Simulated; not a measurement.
## Electronic structure of Cr2O3 in real space

```xyz
30
Lattice="5.0454 0.0000 0.0000 -2.5227 4.3695 0.0000 0.0000 0.0000 13.5973" Properties=species:S:1:pos:R:3 pbc="T T T"
Cr    2.5227    1.4565    2.4925
Cr    0.0000    2.9130    7.0249
Cr    0.0000    0.0000   11.5573
Cr    0.0000    2.9130    4.3061
Cr    0.0000    0.0000    8.8386
Cr    2.5227    1.4565   13.3710
Cr    0.0000    0.0000    2.0400
Cr    2.5227    1.4565    6.5724
Cr    0.0000    2.9130   11.1048
Cr    0.0000    2.9130    0.2263
Cr    0.0000    0.0000    4.7586
Cr    2.5227    1.4565    9.2912
O     4.0392    1.4565    1.1331
O     1.5164    2.9130    5.6656
O     1.5165    0.0000   10.1980
O     1.7645    2.7698    1.1331
O    -0.7583    4.2263    5.6656
O    -0.7582    1.3133   10.1980
O     1.7645    0.1432    1.1331
O    -0.7583    1.5997    5.6656
O     1.7645    3.0562   10.1980
O     3.5290    0.0000    3.3993
O     1.0063    1.4565    7.9317
O    -1.5165    2.9130   12.4642
O    -1.7645    3.0562    3.3993
O     3.2810    0.1432    7.9317
O     0.7582    1.5997   12.4642
O     0.7582    1.3133    3.3993
O     3.2810    2.7698    7.9317
O     0.7582    4.2263   12.4642
```

Space group R-3c; the SCF solution may not be the lowest one; Hubbard U of 3.7 eV on Cr d only; the program warned that another magnetic order may lie lower; spin-polarised.

These are results of an electronic-structure code, DFT PBE+U+D3(BJ), scalar-relativistic, plane waves, PAW, not measurements.

Core electrons are frozen (PAW), and the valence fields are smoothed inside the atomic spheres.

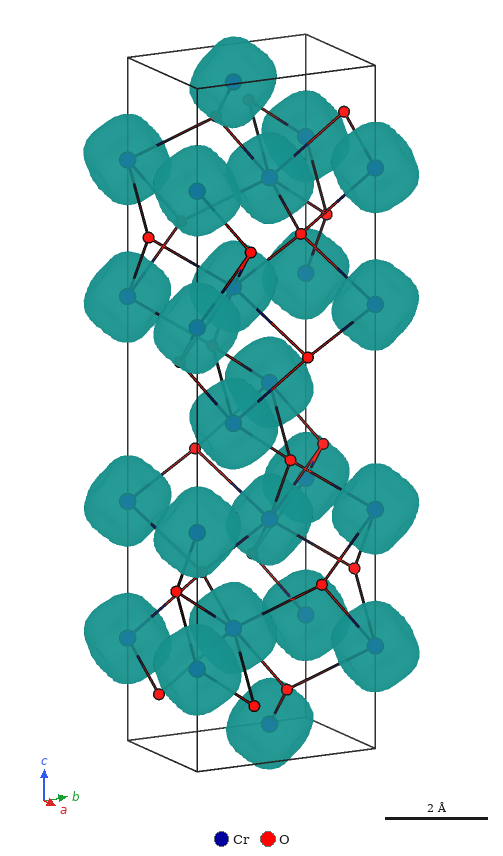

Figure 1. Isosurface of the spin density at +0.3 e/Å³ (teal), seen slightly off an axis. Sticks mark near contacts.

Question: Where is the spin, and how is it ordered?

Answer: The spin density sits on Cr: +2.5 μB (×12) in one cell of 30 atoms, with smaller moments on other sites: O (up to −0.06 μB): parallel moments (a ferromagnetic arrangement) in this solution. The cell of the calculation (10 atoms) carries 12.0 μB of net spin moment.

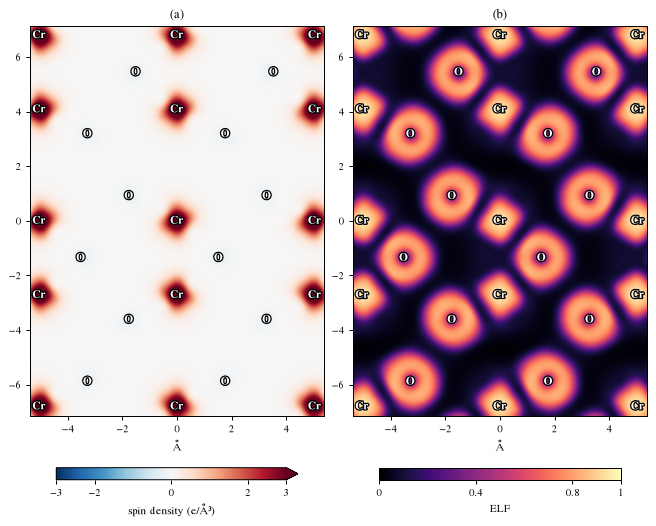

Figure 2. (a) spin density (up minus down); (b) electron localisation function on the (010) plane of the conventional cell.

Question: Describe what can be read from this map.

Answer: Atoms in the plane: Cr and O. Cr–O (1.99 Å): the ELF peaks at about 0.85 in the valence shell of O, 0.6 Å from its nucleus, and is about 0.20 at the midpoint; no localised pair shows between them. Cr–O (2.04 Å): the ELF peaks at about 0.85 in the valence shell of O, 0.7 Å from its nucleus, and is about 0.20 at the midpoint; no localised pair shows between them. The features right at Cr lie inside the PAW spheres, where the map follows smoothed inner orbitals and isn't to be read closely.

A run of the PBE+U+D3(BJ) cell relaxation behind this (10 atoms in its input) took 41 s on 4 threads of Intel Xeon 6975P-C (Granite Rapids), with a peak memory of 1.6 GiB. Command: `dft run input.yaml --threads 4 --pin off --max-ram 10240MiB --backend cpu --events-out ev --progress --plain --runs-dir out`. The host was shared, so the time is rough. The program was a development build.
